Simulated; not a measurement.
# The substitutional impurity Si_In in In2O3 (R-3c) at charge +1

One charge state (+1) of a substitutional impurity in In2O3 (R-3c), run in a cell of 80 host atoms with 1 In taken out and 1 Si put in.

Calculated with an electronic-structure code; plane-wave PAW DFT, r2SCAN; relaxation and single points of a defect supercell at fixed charge in a uniform background.

## 1. The structure

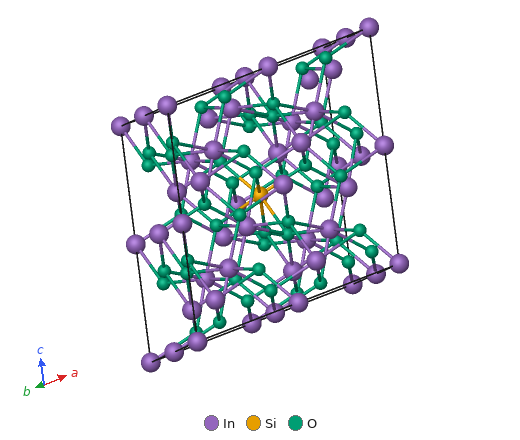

Start, viewed slightly off an axis; indium purple, silicon orange, oxygen teal. Bonds to atoms that aren't drawn are left out. Some periodic images of atoms are drawn too.

The cell holds 80 atoms: 31 In, 1 Si and 48 O. Cell: a = 11.607 Å, b = 11.607 Å, c = 11.607 Å, α = 56.7°, β = 56.7°, γ = 56.7°. It derives from In2O3 (space group R-3c). Nearest the centre at fractional (0.429, 0.429, 0.429): Si2 at 0.00 Å, O50 at 2.13 Å, O28 at 2.13 Å, O19 at 2.13 Å, O27 at 2.26 Å, O16 at 2.26 Å, O45 at 2.26 Å, In1 at 3.12 Å. The cell carries charge +1.

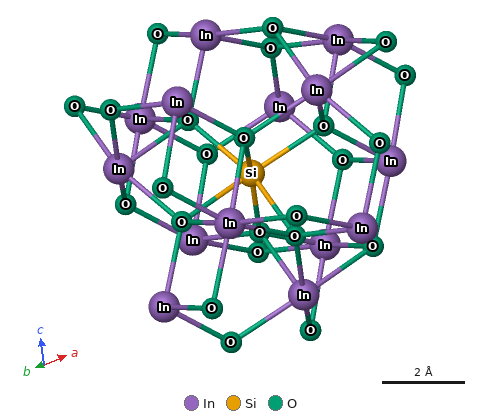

The atoms within 5 Å of the centre.

Known beforehand: the electronic dielectric constant, (5.22, 5.22, 4.98), and the static one, (12.14, 12.14, 15.15), computed on the host (DFPT, PBEsol, on the r2SCAN cell), and a cell off the functional's own equilibrium shifts the ionic part.

The cell's shortest repeat is 11.0 Å.

## 2. Geometry, r2SCAN

Random displacements of about 0.05 Å break the site symmetry at the start, so that the relaxation can reach a distorted minimum if there is one. Forces are taken at one point at (¼, ¼, ¼). The cell holds 1 electron fewer than the neutral one, with a uniform background that keeps it neutral on the whole.

Input file qp1.relax/input.yaml:

```yaml
crystal:
  lattice:
    - [5.50869548, 3.18044685, 9.70899349]
    - [-5.50869548, 3.18044685, 9.70899349]
    - [0.0, -6.36089361, 9.70899352]
  atoms:
    - { symbol: In, position: [0.32146711, 0.32146711, 0.32146711] }
    - { symbol: Si, position: [0.42853289, 0.42853289, 0.42853289] }
    - { symbol: In, position: [0.17853289, 0.17853289, 0.17853289] }
    - { symbol: In, position: [0.07146711, 0.07146711, 0.07146711] }
    - { symbol: O, position: [0.02329444, 0.375, 0.22670556] }
    - { symbol: O, position: [0.375, 0.22670556, 0.02329444] }
    - { symbol: O, position: [0.22670556, 0.02329444, 0.375] }
    - { symbol: O, position: [0.47670556, 0.125, 0.27329444] }
    - { symbol: O, position: [0.27329444, 0.47670556, 0.125] }
    - { symbol: O, position: [0.125, 0.27329444, 0.47670556] }
    - { symbol: In, position: [0.32146711, 0.32146711, 0.82146711] }
    - { symbol: In, position: [0.42853289, 0.42853289, 0.92853289] }
    - { symbol: In, position: [0.17853289, 0.17853289, 0.67853289] }
    - { symbol: In, position: [0.07146711, 0.07146711, 0.57146711] }
    - { symbol: O, position: [0.02329444, 0.375, 0.72670556] }
    - { symbol: O, position: [0.375, 0.22670556, 0.52329444] }
    - { symbol: O, position: [0.22670556, 0.02329444, 0.875] }
    - { symbol: O, position: [0.47670556, 0.125, 0.77329444] }
    - { symbol: O, position: [0.27329444, 0.47670556, 0.625] }
    - { symbol: O, position: [0.125, 0.27329444, 0.97670556] }
    - { symbol: In, position: [0.32146711, 0.82146711, 0.32146711] }
    - { symbol: In, position: [0.42853289, 0.92853289, 0.42853289] }
    - { symbol: In, position: [0.17853289, 0.67853289, 0.17853289] }
    - { symbol: In, position: [0.07146711, 0.57146711, 0.07146711] }
    - { symbol: O, position: [0.02329444, 0.875, 0.22670556] }
    - { symbol: O, position: [0.375, 0.72670556, 0.02329444] }
    - { symbol: O, position: [0.22670556, 0.52329444, 0.375] }
    - { symbol: O, position: [0.47670556, 0.625, 0.27329444] }
    - { symbol: O, position: [0.27329444, 0.97670556, 0.125] }
    - { symbol: O, position: [0.125, 0.77329444, 0.47670556] }
    - { symbol: In, position: [0.32146711, 0.82146711, 0.82146711] }
    - { symbol: In, position: [0.42853289, 0.92853289, 0.92853289] }
    - { symbol: In, position: [0.17853289, 0.67853289, 0.67853289] }
    - { symbol: In, position: [0.07146711, 0.57146711, 0.57146711] }
    - { symbol: O, position: [0.02329444, 0.875, 0.72670556] }
    - { symbol: O, position: [0.375, 0.72670556, 0.52329444] }
    - { symbol: O, position: [0.22670556, 0.52329444, 0.875] }
    - { symbol: O, position: [0.47670556, 0.625, 0.77329444] }
    - { symbol: O, position: [0.27329444, 0.97670556, 0.625] }
    - { symbol: O, position: [0.125, 0.77329444, 0.97670556] }
    - { symbol: In, position: [0.82146711, 0.32146711, 0.32146711] }
    - { symbol: In, position: [0.92853289, 0.42853289, 0.42853289] }
    - { symbol: In, position: [0.67853289, 0.17853289, 0.17853289] }
    - { symbol: In, position: [0.57146711, 0.07146711, 0.07146711] }
    - { symbol: O, position: [0.52329444, 0.375, 0.22670556] }
    - { symbol: O, position: [0.875, 0.22670556, 0.02329444] }
    - { symbol: O, position: [0.72670556, 0.02329444, 0.375] }
    - { symbol: O, position: [0.97670556, 0.125, 0.27329444] }
    - { symbol: O, position: [0.77329444, 0.47670556, 0.125] }
    - { symbol: O, position: [0.625, 0.27329444, 0.47670556] }
    - { symbol: In, position: [0.82146711, 0.32146711, 0.82146711] }
    - { symbol: In, position: [0.92853289, 0.42853289, 0.92853289] }
    - { symbol: In, position: [0.67853289, 0.17853289, 0.67853289] }
    - { symbol: In, position: [0.57146711, 0.07146711, 0.57146711] }
    - { symbol: O, position: [0.52329444, 0.375, 0.72670556] }
    - { symbol: O, position: [0.875, 0.22670556, 0.52329444] }
    - { symbol: O, position: [0.72670556, 0.02329444, 0.875] }
    - { symbol: O, position: [0.97670556, 0.125, 0.77329444] }
    - { symbol: O, position: [0.77329444, 0.47670556, 0.625] }
    - { symbol: O, position: [0.625, 0.27329444, 0.97670556] }
    - { symbol: In, position: [0.82146711, 0.82146711, 0.32146711] }
    - { symbol: In, position: [0.92853289, 0.92853289, 0.42853289] }
    - { symbol: In, position: [0.67853289, 0.67853289, 0.17853289] }
    - { symbol: In, position: [0.57146711, 0.57146711, 0.07146711] }
    - { symbol: O, position: [0.52329444, 0.875, 0.22670556] }
    - { symbol: O, position: [0.875, 0.72670556, 0.02329444] }
    - { symbol: O, position: [0.72670556, 0.52329444, 0.375] }
    - { symbol: O, position: [0.97670556, 0.625, 0.27329444] }
    - { symbol: O, position: [0.77329444, 0.97670556, 0.125] }
    - { symbol: O, position: [0.625, 0.77329444, 0.47670556] }
    - { symbol: In, position: [0.82146711, 0.82146711, 0.82146711] }
    - { symbol: In, position: [0.92853289, 0.92853289, 0.92853289] }
    - { symbol: In, position: [0.67853289, 0.67853289, 0.67853289] }
    - { symbol: In, position: [0.57146711, 0.57146711, 0.57146711] }
    - { symbol: O, position: [0.52329444, 0.875, 0.72670556] }
    - { symbol: O, position: [0.875, 0.72670556, 0.52329444] }
    - { symbol: O, position: [0.72670556, 0.52329444, 0.875] }
    - { symbol: O, position: [0.97670556, 0.625, 0.77329444] }
    - { symbol: O, position: [0.77329444, 0.97670556, 0.625] }
    - { symbol: O, position: [0.625, 0.77329444, 0.97670556] }
  host:
    repeats: [2, 2, 2]
    atoms:
      - { symbol: In, position: [0.64293421, 0.64293421, 0.64293421] }
      - { symbol: In, position: [0.85706579, 0.85706579, 0.85706579] }
      # ... 8 more atoms of the perfect host
total_charge: 1
basis:
  ecutwfc: 500
  xc_grid: 2
hamiltonian:
  xc: r2scan
  pseudopotentials: { kind: paw, paw: { folder: soft_1 } }
kpoints:
  mp_grid: { grid: [1, 1, 1], shift: [0.25, 0.25, 0.25] }
scf:
  occupations: { method: fixed }
  max_iter: 100
output:
  forces: true
  charged_corrections:
    epsilon: [5.22, 5.22, 4.98]
    static_epsilon: [12.14, 12.14, 15.15]
    defect_position: [0.428533, 0.428533, 0.428533]
relax:
  f_tol: 0.02
  max_steps: 80
  random_displacement: { amplitude: 0.05, seed: 4599 }
checkpoint:
  write: "../qp1.relax.run"
  compress: false
  write_wavefunctions: true
  write_every: 100000
```

Launch:

```
$ dft run input.yaml --threads 4 --pin off --max-ram 15073MiB --backend cpu --events-out ev --progress --plain --runs-dir out
```

Numbers of over 12 decimals in the logs are rounded to 6 here.

Output:

```text
[... repeated set-up lines and file paths are left out, and long positions are rounded to six places ...]
Engine: dft, aarch64-unknown-linux-gnu
Pseudopotentials: kind: paw
Pseudopotential: In, paw, valence charge 13, recommended cutoff 500 eV (meta_gga), soft_1/In.paw
Pseudopotential: Si, paw, valence charge 4, recommended cutoff 500 eV (meta_gga), soft_1/Si.paw
Pseudopotential: O, paw, valence charge 6, recommended cutoff 500 eV (meta_gga), soft_1/O.paw
Functional definition: r2SCAN
  parameter k0 = 0.174
  parameter k1 = 0.065
  parameter a1 = 4.9479
  exchange = r2scan_x(k0 = k0, k1 = k1, a1 = a1)
  correlation = r2scan_c
Crystal: 80 atoms, lattice volume = 1020.616 Å³
Basis set: ecut = 500 eV, 25859 PW (Γ), exchange–correlation on 180×180×180 points (8 copies of the dense FFT grid, shifted against one another)
Bands: 427, of which v1, the nominal top of the filled ones, is band 347 counted from 1 (346 counted from 0)
Symmetry: 1 space group operations
k-points: 1
Non-local potential: In, projectors of the file, l = 0: 2, l = 1: 2, l = 2: 2, l = 3: 1
Non-local potential: Si, projectors of the file, l = 0: 2, l = 1: 2, l = 2: 1
Non-local potential: O, projectors of the file, l = 0: 2, l = 1: 2, l = 2: 1
PAW form: soft (Blöchl's): semilocal exchange-correlation on the pseudo side does not see the compensation charge
PAW frozen core: In, regenerated for the run's functional (the file was generated under x = pbe(κ = 0.804, μ = 0.219515), c = pbe(β = 0.066725))
PAW frozen core: Si, regenerated for the run's functional (the file was generated under x = pbe(κ = 0.804, μ = 0.219515), c = pbe(β = 0.066725))
PAW frozen core: O, regenerated for the run's functional (the file was generated under x = pbe(κ = 0.804, μ = 0.219515), c = pbe(β = 0.066725))
PAW one-centre angular grid: In, 590 points (default); XC on 160 Gauss nodes
PAW one-centre angular grid: Si, 302 points (default); XC on 160 Gauss nodes
PAW one-centre angular grid: O, 302 points (default); XC on 160 Gauss nodes
Initial density: superposition of atomic densities (chi_scale 0.1, normalization cell, long waves kept (reshape's long-wave potential 0.24 eV rms))
Initial wavefunctions: pseudopotential atomic-orbital guess
Functional: x = r2scan, c = r2scan; τ floored in thin density (d = 2e-4 eV/Å³)
SCF iter   1: F=—  HF=-201937.364045 eV  |F-HF|=—  |Δ(HF+E_count)|=         —  Δρ=7.75e-2  dr2=5.48e1  dr2_τ=3.89e0  ethr=3.10e-3  ⟨swp⟩=4.0  Hψ=1230  notcnv=0  defer=78
preconditioner: auto → Resta (q_TF=auto, 2.558 Å⁻¹)  ε∞=4.0  [insulator: Δε(μ)=1.796 eV  Ē_g=17.772 eV  n_scr=294 (ndim 8)  ℏωp=30.6 eV  f_vac=0.000  ε∞_Penn≈4.0]
SCF iter   2: F=—  HF=-201928.495296 eV  |F-HF|=—  |Δ(HF+E_count)|=    8.87e0  Δρ=3.96e-2  dr2=1.22e1  dr2_τ=5.76e-1  ethr=3.10e-3  ⟨swp⟩=2.0  Hψ=807  notcnv=0  defer=74
SCF iter   3: F=—  HF=-201927.325810 eV  |F-HF|=—  |Δ(HF+E_count)|=    1.17e0  Δρ=1.06e-2  dr2=1.27e0  dr2_τ=1.36e-1  ethr=1.76e-3  ⟨swp⟩=3.0  Hψ=704  notcnv=0  defer=78
SCF iter   4: F=—  HF=-201927.174942 eV  |F-HF|=—  |Δ(HF+E_count)|=   1.51e-1  Δρ=4.32e-3  dr2=1.42e-1  dr2_τ=1.80e-2  ethr=1.84e-4  ⟨swp⟩=2.0  Hψ=812  notcnv=0  defer=78
SCF iter   5: F=—  HF=-201927.189450 eV  |F-HF|=—  |Δ(HF+E_count)|=   1.45e-2  Δρ=1.53e-3  dr2=2.02e-2  dr2_τ=2.02e-3  ethr=2.04e-5  ⟨swp⟩=3.0  Hψ=707  notcnv=0  defer=78
SCF iter   6: F=—  HF=-201927.191473 eV  |F-HF|=—  |Δ(HF+E_count)|=   2.02e-3  Δρ=8.40e-4  dr2=6.41e-3  dr2_τ=6.73e-4  ethr=2.91e-6  ⟨swp⟩=2.0  Hψ=705  notcnv=0  defer=78
SCF iter   7: F=—  HF=-201927.192249 eV  |F-HF|=—  |Δ(HF+E_count)|=   7.75e-4  Δρ=2.00e-4  dr2=3.91e-4  dr2_τ=4.24e-5  ethr=9.23e-7  ⟨swp⟩=2.0  Hψ=776  notcnv=0  defer=78
SCF iter   8: F=—  HF=-201927.192281 eV  |F-HF|=—  |Δ(HF+E_count)|=   3.17e-5  Δρ=1.00e-4  dr2=9.33e-5  dr2_τ=1.10e-5  ethr=5.63e-8  ⟨swp⟩=2.0  Hψ=703  notcnv=0  defer=78
SCF iter   9: F=-201927.192283 eV  HF=-201927.192282 eV  |F-HF|=6.16e-7  |Δ(HF+E_count)|=   1.79e-6  Δρ=2.55e-5  dr2=6.71e-6  dr2_τ=4.34e-7  ethr=1.44e-9  ⟨swp⟩=2.0  Hψ=1480  notcnv=0
SCF 1 converged in 9 iterations: F = -201927.192283 eV  dr2 = 6.71e-6
  greatest PAW one-centre occupation: 0.990 electrons in one spin orbital (limit 2), on the In atom at site 10 (counted from 0), in its partial waves of l = 2
relax step   1: F+E_penalty+E_count = -201927.19228306 eV  Δ(F+E_penalty+E_count) = +0.000e0 eV  max|allowed force component| = 3.480e0 eV/Å  Δτ_max = 0.0000 Å  (9 SCF iters, dr2 threshold 1.00e-5 eV, accepted)
[... the SCF cycles and remarks between the steps are left out from here to the last step ...]
relax step   2: F+E_penalty+E_count = -201930.78017822 eV  Δ(F+E_penalty+E_count) = -3.588e0 eV  max|allowed force component| = 2.177e0 eV/Å  Δτ_max = 0.1990 Å  (7 SCF iters, dr2 threshold 1.00e-4 eV, accepted)
relax step   3: F+E_penalty+E_count = -201932.08439015 eV  Δ(F+E_penalty+E_count) = -1.304e0 eV  max|allowed force component| = 4.216e-1 eV/Å  Δτ_max = 0.1958 Å  (6 SCF iters, dr2 threshold 1.00e-4 eV, accepted)
relax step   4: F+E_penalty+E_count = -201932.20904893 eV  Δ(F+E_penalty+E_count) = -1.247e-1 eV  max|allowed force component| = 7.536e-1 eV/Å  Δτ_max = 0.1087 Å  (7 SCF iters, dr2 threshold 1.11e-5 eV, accepted)
relax step   5: F+E_penalty+E_count = -201932.26428734 eV  Δ(F+E_penalty+E_count) = -5.524e-2 eV  max|allowed force component| = 6.614e-2 eV/Å  Δτ_max = 0.0414 Å  (6 SCF iters, dr2 threshold 3.55e-5 eV, accepted)
SCF iter   1: F=—  HF=-201932.262831 eV  |F-HF|=—  |Δ(HF+E_count)|=         —  Δρ=7.77e-4  dr2=3.99e-3  dr2_τ=2.58e-2  ethr=6.62e-6  ⟨swp⟩=5.0  Hψ=956  notcnv=0  defer=78
SCF iter   2: F=—  HF=-201932.265753 eV  |F-HF|=—  |Δ(HF+E_count)|=   2.92e-3  Δρ=3.29e-4  dr2=6.28e-4  dr2_τ=5.98e-5  ethr=5.75e-7  ⟨swp⟩=2.0  Hψ=812  notcnv=0  defer=78
SCF iter   3: F=—  HF=-201932.265851 eV  |F-HF|=—  |Δ(HF+E_count)|=   9.81e-5  Δρ=1.09e-4  dr2=9.77e-5  dr2_τ=1.15e-5  ethr=9.05e-8  ⟨swp⟩=2.0  Hψ=702  notcnv=0  defer=72
SCF iter   4: F=—  HF=-201932.267397 eV  |F-HF|=—  |Δ(HF+E_count)|=   1.55e-3  Δρ=5.90e-5  dr2=2.96e-5  dr2_τ=3.74e-6  ethr=1.41e-8  ⟨swp⟩=2.0  Hψ=702  notcnv=0  defer=72
SCF iter   5: F=—  HF=-201932.267396 eV  |F-HF|=—  |Δ(HF+E_count)|=   1.08e-6  Δρ=1.15e-5  dr2=1.65e-6  dr2_τ=9.38e-8  ethr=4.26e-9  ⟨swp⟩=2.0  Hψ=702  notcnv=0  defer=72
SCF iter   6: F=—  HF=-201932.267396 eV  |F-HF|=—  |Δ(HF+E_count)|=   3.09e-7  Δρ=6.37e-6  dr2=3.17e-7  dr2_τ=3.90e-8  ethr=2.38e-10  ⟨swp⟩=2.0  Hψ=702  notcnv=0  defer=72
SCF iter   7: F=-201932.267396 eV  HF=-201932.267396 eV  |F-HF|=4.55e-8  |Δ(HF+E_count)|=   3.12e-8  Δρ=3.17e-6  dr2=8.28e-8  dr2_τ=9.60e-9  ethr=1.44e-11  ⟨swp⟩=4.0  Hψ=1269  notcnv=0
SCF 6 converged in 7 iterations: F = -201932.267396 eV  dr2 = 8.28e-8
relax step   6: F+E_penalty+E_count = -201932.26739629 eV  Δ(F+E_penalty+E_count) = -3.109e-3 eV  max|allowed force component| = 1.123e-2 eV/Å  Δτ_max = 0.0101 Å  (7 SCF iters, accepted)
NSCF: frozen V_eff on 1 k-points
the band table was solved once a step of the walk had ended and its energy, with any forces and stress, was formed, with the checks that follow a solve (1648 applications of the Hamiltonian). They found nothing against the state; [...]
iter 1 solved again at ethr=1.19e-11 eV; its pass at ethr=3.10e-3 eV (dr2=8.28e-8 eV) is discarded
SCF iter   1: F=—  HF=-201932.267396 eV  |F-HF|=—  |Δ(HF+E_count)|=         —  Δρ=3.16e-6  dr2=8.29e-8  dr2_τ=9.60e-9  ethr=1.19e-11  ⟨swp⟩=1.0  Hψ=1188  notcnv=0
SCF iter   2: F=-201932.267396 eV  HF=-201932.267396 eV  |F-HF|=1.46e-10  |Δ(HF+E_count)|=   6.26e-9  Δρ=1.12e-6  dr2=1.07e-8  dr2_τ=2.25e-9  ethr=1.19e-11  ⟨swp⟩=3.0  Hψ=1118  notcnv=0
SCF 7 converged in 2 iterations: F = -201932.267396 eV  dr2 = 1.07e-8
NSCF: frozen V_eff on 1 k-points
the band table was solved once a step of the walk had ended and its energy, with any forces and stress, was formed, with the checks that follow a solve (1185 applications of the Hamiltonian). They found nothing against the state; [...]
SCF converged after 2 iterations
Free energy (F): -201932.267396 eV
Harris-Foulkes:  -201932.267396 eV  (|F-HF|=1.46e-10)
Internal energy: -201932.267396 eV  (E = F + TS)
E sigma→0 (E₀):  -201932.267396 eV
Fermi energy:    8.410875 eV
--- Per-component energies (eV) ---
  E_band       = -305.883681
  E_kinetic    = 15000.215668
  E_local      = -44484.636993  (includes V_loc(G=0)·N_el)
  E_nonlocal   = 12741.695847
  E_hartree    = 17502.069769
  E_xc         = -7470.965857
  E_vxc        = -7787.093003  (∫ρ·V_xc dr)
  E_paw        = -139891.271387  (= ΣΔE_a)
  E_vpaw       = -11281.804636  (= ΣTr[D̂ρ^β])
  E_aug_tail   = 0.009937  (compensation charges beyond the density's cutoff)
  E_vtau       = 501.590762  (kinetic-family band-sum trace: ∫τ·v_τ [+ j·A + Jᵃ·Aᵃ] dr)
  E_ewald      = -55357.706811
  E_core_change = 28.322430  (= ΣΔE_core)
  E_smearing   = -0.000000  (= −TS)
  E_closure    = 0.000000  (closes the sum)
  E_deformation_potential = 17.520644  (in the stress; not in F)
  Σ components = -201932.267396   (vs F -201932.267396, Δ=0.00e0)
--- Forces (eV/Å), atoms counted from 1 ---
  atom   1  In    -0.00058667     0.00033612    -0.00819649
  atom   2  Si    -0.00019930     0.00054449    -0.01097090
  [... 13 atoms left out ...]
  atom  16  O      0.00072054    -0.00246655     0.00202817
  [... 2 atoms left out ...]
  atom  19  O      0.00184067    -0.00485100    -0.01074836
  [... 7 atoms left out ...]
  atom  27  O     -0.00245101    -0.00015079     0.00084691
  atom  28  O     -0.00351566     0.00161478    -0.00980181
  [... 5 atoms left out ...]
  atom  34  In    -0.00653372    -0.00057910    -0.00286737
  [... 10 atoms left out ...]
  atom  45  O      0.00135495     0.00147742     0.00171833
  [... 4 atoms left out ...]
  atom  50  O      0.00438102     0.00264412    -0.01119835
  [... 13 atoms left out ...]
  atom  64  In     0.00035997     0.00431948    -0.00235973
  [... 16 atoms left out ...]
  max |Σ_I F_I| component: 2.23e-4 eV/Å
--- Charged-cell corrections in eV (Makov–Payne, q = +1.000 e, ε = [12.140, 12.140, 15.150]) ---
  F (periodic)     = -201932.267396  (uncorrected; the corrections below are reported, never added to it)
  E_corr1          = +0.158000  (monopole, q²α_M/2ε̄L, of the cell on which ε is isotropic)
  F Makov-Payne    = -201932.109397  (F + E_corr1; no measured alignment; for a localised charge, not one spread in a band: unchecked)
  no potential alignment in this run, which stands beside a crystal: run the host's input off dft write-host-input, and read the two finished runs by dft place-levels (neither reads a slab, a wire or a sheet, whose cell leaves a vacuum)
--- Band table (eV) ---
  k-point 0: bands = ["-10.6082", "-10.0161", "-9.7815", "-9.7503", [... 419 left out ...] "19.4436", "19.5647", "19.7126", "19.7383"]
--- Relaxed structure (6 steps of the walk, 6 accepted, 0 SCFs on fresh bases) ---
  F+E_penalty+E_count = -201932.26739629 eV   max|allowed force component| = 1.123e-2 eV/Å
  atoms:
    - { symbol: In, position: [0.320179, 0.320075, 0.320115] }
    - { symbol: Si, position: [0.423251, 0.423222, 0.423221] }
    [... 13 atoms left out ...]
    - { symbol: O, position: [0.373646, 0.246835, 0.516015] }
    [... 2 atoms left out ...]
    - { symbol: O, position: [0.304044, 0.463000, 0.589168] }
    [... 7 atoms left out ...]
    - { symbol: O, position: [0.246932, 0.515980, 0.373607] }
    - { symbol: O, position: [0.463034, 0.589158, 0.303991] }
    [... 5 atoms left out ...]
    - { symbol: In, position: [0.079465, 0.569362, 0.567007] }
    [... 10 atoms left out ...]
    - { symbol: O, position: [0.516070, 0.373568, 0.246850] }
    [... 4 atoms left out ...]
    - { symbol: O, position: [0.589190, 0.304017, 0.463003] }
    [... 13 atoms left out ...]
    - { symbol: In, position: [0.569450, 0.566963, 0.079393] }
    [... 16 atoms left out ...]
```

Wall time 5.2 min (4 threads of Arm Neoverse V1, shared host); peak memory 3.7 GiB; 20 min of CPU time.

[end of part 1 of 2]

[Logs are printed without paths, hosts, clocks, repeated set-up lines and the standing remarks that a program may print on its own settings, such as how far it seeks lower states.]

[Hosts, paths, dates, database ids (printed as entryN), source tags and the programs' standing remarks are cut or masked in the printed files.]

[A defect's name tells the site on which it was built; relaxed atoms can leave that site.]

[For some hosts the program warned that the k-mesh of the response run may be too coarse for force constants and the static dielectric constant; such warnings are not shown here.]
